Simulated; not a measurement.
# SrMgF4 (Cmc2_1): the host for defect calculations, part 2 of 2

Aim: the runs on the perfect crystal SrMgF4 (Cmc2_1) that a defect calculation needs first.

Plane-wave PAW DFT, PBEsol; single point of the host's primitive cell on a dense mesh (the session's first sound run).

So far: Starting point; Primitive cell on a dense mesh; Self-consistent run; Defect free supercell relaxed from its symmetric sites.

**5. Defect free supercell relaxed from displaced atoms**

This step: plane-wave PAW DFT, PBEsol; relaxation of the defect-free supercell from random displacements, a test of the host's stability.

pristine.rattled/input.yaml

```yaml
crystal:
  lattice:
    - [7.8590821163, 0.0, 0.0]
    - [0.0, 0.0, -11.2108873891]
    - [-1.9647705291, 7.240989046, 0.0]
  atoms:
    - { symbol: Sr, position: [0.3298903996, 0.4803588708, 0.3195615986] }
    - { symbol: Sr, position: [0.1701096004, 0.2303588708, 0.6804384014] }
    - { symbol: Mg, position: [0.0419932118, 0.2025373456, 0.1679728471] }
    - { symbol: Mg, position: [0.4580067882, 0.4525373456, 0.8320271529] }
    - { symbol: F, position: [0.0806917875, 0.345915896, 0.32276715] }
    - { symbol: F, position: [0.4193082125, 0.095915896, 0.67723285] }
    - { symbol: F, position: [0.4823765501, 0.2831784404, 0.9295062003] }
    - { symbol: F, position: [0.0176234499, 0.0331784404, 0.0704937997] }
    - { symbol: F, position: [0.101067264, 0.1063861089, 0.4042690559] }
    - { symbol: F, position: [0.398932736, 0.3563861089, 0.5957309441] }
    - { symbol: F, position: [0.2929141262, 0.1901328384, 0.1716565046] }
    - { symbol: F, position: [0.2070858738, 0.4401328384, 0.8283434954] }
    - { symbol: Sr, position: [0.3298903996, 0.9803588708, 0.3195615986] }
    - { symbol: Sr, position: [0.1701096004, 0.7303588707, 0.6804384014] }
    - { symbol: Mg, position: [0.0419932118, 0.7025373456, 0.1679728471] }
    - { symbol: Mg, position: [0.4580067882, 0.9525373456, 0.8320271529] }
    - { symbol: F, position: [0.0806917875, 0.845915896, 0.32276715] }
    - { symbol: F, position: [0.4193082125, 0.595915896, 0.67723285] }
    - { symbol: F, position: [0.4823765501, 0.7831784404, 0.9295062003] }
    - { symbol: F, position: [0.0176234499, 0.5331784404, 0.0704937997] }
    - { symbol: F, position: [0.101067264, 0.6063861089, 0.4042690559] }
    - { symbol: F, position: [0.398932736, 0.8563861089, 0.5957309441] }
    - { symbol: F, position: [0.2929141262, 0.6901328384, 0.1716565046] }
    - { symbol: F, position: [0.2070858738, 0.9401328384, 0.8283434954] }
    - { symbol: Sr, position: [0.8298903996, 0.4803588708, 0.3195615986] }
    - { symbol: Sr, position: [0.6701096004, 0.2303588708, 0.6804384014] }
    - { symbol: Mg, position: [0.5419932118, 0.2025373456, 0.1679728471] }
    - { symbol: Mg, position: [0.9580067882, 0.4525373456, 0.8320271529] }
    - { symbol: F, position: [0.5806917875, 0.345915896, 0.32276715] }
    - { symbol: F, position: [0.9193082125, 0.095915896, 0.67723285] }
    - { symbol: F, position: [0.9823765501, 0.2831784404, 0.9295062003] }
    - { symbol: F, position: [0.5176234499, 0.0331784404, 0.0704937997] }
    - { symbol: F, position: [0.601067264, 0.1063861089, 0.4042690559] }
    - { symbol: F, position: [0.898932736, 0.3563861089, 0.5957309441] }
    - { symbol: F, position: [0.7929141262, 0.1901328384, 0.1716565046] }
    - { symbol: F, position: [0.7070858738, 0.4401328384, 0.8283434954] }
    - { symbol: Sr, position: [0.8298903996, 0.9803588708, 0.3195615986] }
    - { symbol: Sr, position: [0.6701096004, 0.7303588707, 0.6804384014] }
    - { symbol: Mg, position: [0.5419932118, 0.7025373456, 0.1679728471] }
    - { symbol: Mg, position: [0.9580067882, 0.9525373456, 0.8320271529] }
    - { symbol: F, position: [0.5806917875, 0.845915896, 0.32276715] }
    - { symbol: F, position: [0.9193082125, 0.595915896, 0.67723285] }
    - { symbol: F, position: [0.9823765501, 0.7831784404, 0.9295062003] }
    - { symbol: F, position: [0.5176234499, 0.5331784404, 0.0704937997] }
    - { symbol: F, position: [0.601067264, 0.6063861089, 0.4042690559] }
    - { symbol: F, position: [0.898932736, 0.8563861089, 0.5957309441] }
    - { symbol: F, position: [0.7929141262, 0.6901328384, 0.1716565046] }
    - { symbol: F, position: [0.7070858738, 0.9401328384, 0.8283434954] }
basis:
  ecutwfc: 340
  xc_grid: 2
hamiltonian:
  xc: pbesol
kpoints:
  mp_grid: { grid: [1, 1, 1] }
scf:
  occupations: { method: fermi_dirac, width: 0.01 }
  max_iter: 80
output:
  forces: true
relax:
  f_tol: 0.01
  max_steps: 120
  random_displacement: { amplitude: 0.08, seed: 57 }
checkpoint:
  write: "../pristine.rattled.run"
  compress: false
  write_wavefunctions: false
  write_every: 100000
```

On the command line:

```bash
$ dft run input.yaml --threads 4 --pin off --max-ram 7536MiB --backend cpu --events-out ev --progress --plain --runs-dir out
```

Numbers of over 12 decimals in the logs are rounded to 6 here.

Log:

```text
[...]
Crystal: 48 atoms, lattice volume = 637.984 Å³
Basis set: ecut = 340 eV, 9091 PW (Γ), exchange–correlation on 96×144×96 points (8 copies of the dense FFT grid, shifted against one another)
Bands: 240, of which v1, the nominal top of the filled ones, is band 192 counted from 1 (191 counted from 0)
Symmetry: 1 space group operations
k-points: 1
[...]
SCF iter   1: F=—  HF=-68931.085582 eV  |F-HF|=—  |Δ(HF+E_count)|=         —  Δρ=2.17e-2  dr2=1.28e0  ethr=1.77e-3  ⟨swp⟩=8.0  Hψ=1156  notcnv=0  defer=6
[...]
SCF iter   7: F=-68930.739941 eV  HF=-68930.739941 eV  |F-HF|=7.33e-8  |Δ(HF+E_count)|=   8.61e-8  Δρ=5.36e-6  dr2=2.01e-7  ethr=6.51e-10  ⟨swp⟩=4.0  Hψ=788  notcnv=0
SCF 1 converged in 7 iterations: F = -68930.739941 eV  dr2 = 2.01e-7
[...]
relax step   1: F+E_penalty+E_count = -68930.73994111 eV  Δ(F+E_penalty+E_count) = +0.000e0 eV  max|allowed force component| = 1.493e0 eV/Å  Δτ_max = 0.0000 Å  (7 SCF iters, dr2 threshold 2.50e-6 eV, accepted)
[... the SCF cycles and remarks between the steps are left out from here to the last step ...]
relax step   2: F+E_penalty+E_count = -68931.39882979 eV  Δ(F+E_penalty+E_count) = -6.589e-1 eV  max|allowed force component| = 1.193e0 eV/Å  Δτ_max = 0.1465 Å  (7 SCF iters, dr2 threshold 1.00e-4 eV, accepted)
relax step   3: F+E_penalty+E_count = -68931.91447713 eV  Δ(F+E_penalty+E_count) = -5.156e-1 eV  max|allowed force component| = 3.010e-2 eV/Å  Δτ_max = 0.0978 Å  (6 SCF iters, dr2 threshold 8.89e-5 eV, accepted)
relax step   4: F+E_penalty+E_count = -68931.91448175 eV  Δ(F+E_penalty+E_count) = -4.627e-6 eV  max|allowed force component| = 2.974e-2 eV/Å  Δτ_max = 0.0000 Å  (4 SCF iters, accepted)
relax step   5: F+E_penalty+E_count = -68931.91715174 eV  Δ(F+E_penalty+E_count) = -2.670e-3 eV  max|allowed force component| = 1.259e-2 eV/Å  Δτ_max = 0.0222 Å  (7 SCF iters, accepted)
SCF iter   1: F=—  HF=-68931.915952 eV  |F-HF|=—  |Δ(HF+E_count)|=         —  Δρ=5.47e-4  dr2=8.19e-4  ethr=3.02e-6  ⟨swp⟩=4.0  Hψ=440  notcnv=0  defer=41
[...]
SCF iter   5: F=-68931.917307 eV  HF=-68931.917307 eV  |F-HF|=7.17e-8  |Δ(HF+E_count)|=   2.87e-7  Δρ=4.07e-6  dr2=7.54e-8  ethr=2.60e-11  ⟨swp⟩=3.0  Hψ=946  notcnv=0
SCF 6 converged in 5 iterations: F = -68931.917307 eV  dr2 = 7.54e-8
relax step   6: F+E_penalty+E_count = -68931.91730730 eV  Δ(F+E_penalty+E_count) = -1.556e-4 eV  max|allowed force component| = 5.936e-3 eV/Å  Δτ_max = 0.0076 Å  (5 SCF iters, accepted)
SCF converged after 5 iterations
Free energy (F): -68931.917307 eV
[...]
Internal energy: -68931.917307 eV  (E = F + TS)
E sigma→0 (E₀):  -68931.917307 eV
Fermi energy:    6.369842 eV
[...]
--- Forces (eV/Å), atoms counted from 1 ---
  atom   1  Sr    -0.00321883    -0.00071711    -0.00001493
  atom   2  Sr     0.00132216     0.00125142     0.00201781
  atom   3  Mg    -0.00003255    -0.00006707    -0.00017937
  atom   4  Mg     0.00170995     0.00041147    -0.00054196
  atom   5  F      0.00106431     0.00024917    -0.00047980
  atom   6  F     -0.00037481     0.00007314    -0.00048460
  atom   7  F      0.00049168     0.00074721    -0.00030233
  atom   8  F      0.00030923     0.00032236     0.00000666
  atom   9  F      0.00078303     0.00098722    -0.00019109
  atom  10  F     -0.00088962     0.00008288    -0.00051646
  atom  11  F      0.00003985     0.00054374     0.00058861
  atom  12  F     -0.00016812     0.00039343    -0.00039887
  atom  13  Sr    -0.00032216    -0.00088798     0.00004826
  atom  14  Sr     0.00328087    -0.00001756    -0.00093602
  atom  15  Mg    -0.00120906    -0.00004702    -0.00019071
  atom  16  Mg    -0.00036610     0.00018449     0.00079409
  atom  17  F      0.00018314    -0.00000681    -0.00032158
  atom  18  F     -0.00121209     0.00008649    -0.00005837
  atom  19  F     -0.00160039    -0.00076514    -0.00022863
  atom  20  F      0.00074833    -0.00074370    -0.00020210
  atom  21  F      0.00392622    -0.00004772    -0.00057224
  atom  22  F     -0.00472386     0.00036072     0.00086504
  atom  23  F     -0.00114780    -0.00080255    -0.00018739
  atom  24  F      0.00093439    -0.00024314     0.00045889
  atom  25  Sr    -0.00408908     0.00064893     0.00066048
  atom  26  Sr     0.00127899     0.00004068    -0.00081459
  atom  27  Mg     0.00010165     0.00031654     0.00015481
  atom  28  Mg    -0.00105234     0.00054368     0.00145532
  atom  29  F      0.00081158     0.00150407    -0.00056287
  atom  30  F     -0.00075355    -0.00110142    -0.00066207
  atom  31  F     -0.00072858    -0.00094242    -0.00008925
  atom  32  F      0.00055602    -0.00032330     0.00017250
  atom  33  F     -0.00034986    -0.00073240     0.00023885
  atom  34  F     -0.00345296    -0.00022076     0.00002233
  atom  35  F      0.00004874    -0.00004580    -0.00033939
  atom  36  F      0.00010010    -0.00097034    -0.00002267
  atom  37  Sr    -0.00061852    -0.00089051    -0.00052505
  atom  38  Sr     0.00407508    -0.00019316     0.00077961
  atom  39  Mg     0.00129972    -0.00025288     0.00055865
  atom  40  Mg    -0.00027421    -0.00005640     0.00049603
  atom  41  F      0.00133930    -0.00004406    -0.00018553
  atom  42  F     -0.00156017    -0.00098750     0.00060979
  atom  43  F     -0.00006869    -0.00037169     0.00016881
  atom  44  F      0.00011963     0.00061978     0.00019722
  atom  45  F      0.00593569     0.00190105    -0.00085054
  atom  46  F     -0.00238221    -0.00025872    -0.00036643
  atom  47  F     -0.00097669     0.00084166    -0.00004766
  atom  48  F      0.00110171    -0.00030733    -0.00001425
  max |Σ_I F_I| component: 6.56e-5 eV/Å
--- Relaxed structure (6 steps of the walk, 6 accepted, 0 SCFs on fresh bases) ---
  F+E_penalty+E_count = -68931.91730730 eV   max|allowed force component| = 5.936e-3 eV/Å
  atoms:
    - { symbol: Sr, position: [0.330701, 0.479974, 0.320877] }
    - { symbol: Sr, position: [0.171277, 0.228828, 0.681671] }
    - { symbol: Mg, position: [0.042770, 0.201687, 0.168087] }
    - { symbol: Mg, position: [0.458482, 0.451702, 0.832469] }
    - { symbol: F, position: [0.081745, 0.345178, 0.322282] }
    - { symbol: F, position: [0.421266, 0.095258, 0.678198] }
    - { symbol: F, position: [0.485118, 0.282348, 0.929707] }
    - { symbol: F, position: [0.018283, 0.032071, 0.071340] }
    - { symbol: F, position: [0.103117, 0.105668, 0.404670] }
    - { symbol: F, position: [0.398787, 0.355473, 0.596328] }
    - { symbol: F, position: [0.293083, 0.188759, 0.169449] }
    - { symbol: F, position: [0.208224, 0.437547, 0.830068] }
    - { symbol: Sr, position: [0.330534, 0.979177, 0.319160] }
    - { symbol: Sr, position: [0.170552, 0.730374, 0.679376] }
    - { symbol: Mg, position: [0.042821, 0.701685, 0.168194] }
    - { symbol: Mg, position: [0.459026, 0.951699, 0.832412] }
    - { symbol: F, position: [0.081080, 0.844821, 0.324151] }
    - { symbol: F, position: [0.418999, 0.594800, 0.676620] }
    - { symbol: F, position: [0.480667, 0.781900, 0.929034] }
    - { symbol: F, position: [0.019158, 0.532140, 0.071143] }
    - { symbol: F, position: [0.100716, 0.605493, 0.404272] }
    - { symbol: F, position: [0.400522, 0.855744, 0.595883] }
    - { symbol: F, position: [0.294297, 0.689130, 0.174355] }
    - { symbol: F, position: [0.207499, 0.940297, 0.827276] }
    - { symbol: Sr, position: [0.830444, 0.479086, 0.318736] }
    - { symbol: Sr, position: [0.670720, 0.230290, 0.679655] }
    - { symbol: Mg, position: [0.542732, 0.201686, 0.168062] }
    - { symbol: Mg, position: [0.959078, 0.451719, 0.832414] }
    - { symbol: F, position: [0.581008, 0.344926, 0.323622] }
    - { symbol: F, position: [0.919096, 0.094869, 0.676922] }
    - { symbol: F, position: [0.980895, 0.281952, 0.929078] }
    - { symbol: F, position: [0.518764, 0.032195, 0.071045] }
    - { symbol: F, position: [0.601139, 0.105603, 0.404271] }
    - { symbol: F, position: [0.900183, 0.355814, 0.595824] }
    - { symbol: F, position: [0.794157, 0.189052, 0.173735] }
    - { symbol: F, position: [0.707621, 0.440272, 0.827845] }
    - { symbol: Sr, position: [0.830614, 0.979918, 0.320759] }
    - { symbol: Sr, position: [0.671294, 0.728718, 0.682053] }
    - { symbol: Mg, position: [0.542720, 0.701724, 0.168127] }
    - { symbol: Mg, position: [0.958571, 0.951720, 0.832567] }
    - { symbol: F, position: [0.581750, 0.845283, 0.322064] }
    - { symbol: F, position: [0.921310, 0.595399, 0.678629] }
    - { symbol: F, position: [0.985502, 0.782459, 0.929978] }
    - { symbol: F, position: [0.517902, 0.532167, 0.071156] }
    - { symbol: F, position: [0.603251, 0.605681, 0.404681] }
    - { symbol: F, position: [0.898495, 0.855506, 0.596427] }
    - { symbol: F, position: [0.792985, 0.688691, 0.168986] }
    - { symbol: F, position: [0.708341, 0.937565, 0.830628] }
```

Wall time 7.8 s (4 threads of Intel Xeon Platinum 8488C (Sapphire Rapids), shared host); peak memory 0.69 GiB.

Relaxation path:

```csv
step,energy less that of the first step (eV),largest force component (eV/Å)
1,0.0000,1.4933
2,-0.6589,1.1930
3,-1.1745,0.0301
4,-1.1745,0.0297
5,-1.1772,0.0126
6,-1.1774,0.0059
```

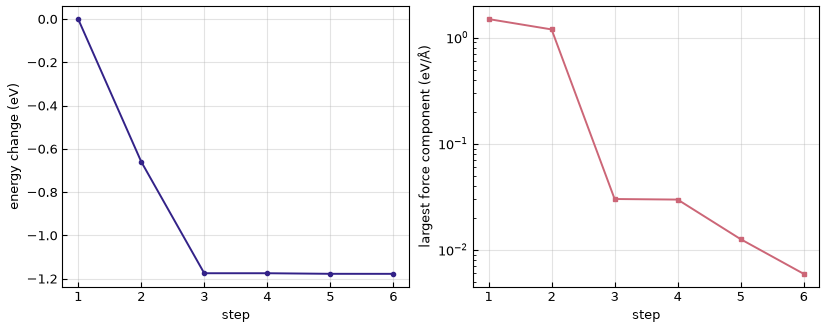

Energy and largest force along the relaxation.

The atoms that moved most (Å, from the sites as typed, ahead of the random displacement, the mean shift of all atoms taken out):

```csv
atom,dx,dy,dz,length
F48,0.000,0.014,0.019,0.023
F47,0.000,-0.021,0.006,0.022
F12,0.000,0.010,0.019,0.021
F19,-0.018,-0.006,0.004,0.019
F11,0.000,-0.018,0.005,0.019
F43,0.018,0.001,-0.002,0.018
F31,-0.016,-0.005,0.003,0.017
F23,0.000,0.017,0.001,0.017
```

The relaxation ends 25 meV an atom lower than the displaced start, with a largest force component of 0.0059 eV/Å.

**6. Summary of results**

| Item | Value |
| --- | --- |
| supercell relaxed in its symmetry less the displaced and relaxed one | 0.000 eV |
| energy an atom at the zone centre alone less that on the dense mesh | 0.002 eV |

In words: Step 5: The energy fell by 1.177 eV from the randomly displaced start; against the sites as typed, F48 ends farthest off, by 0.02 Å, once the mean shift is taken out. The displaced cell ends within 0.01 eV of the symmetric one relaxed in its symmetry, so no lower structure shows in this supercell. All at zero temperature.

[Logs are printed without paths, hosts, clocks, repeated set-up lines and the standing remarks that a program may print on its own settings, such as how far it seeks lower states.]

[Hosts, paths, dates, database ids (printed as entryN), source tags and the programs' standing remarks are cut or masked in the printed files.]

[Runs of the host that timed out are not shown.]

[For some hosts the program warned that the k-mesh of the response run may be too coarse for force constants and the static dielectric constant; such warnings are not always shown.]
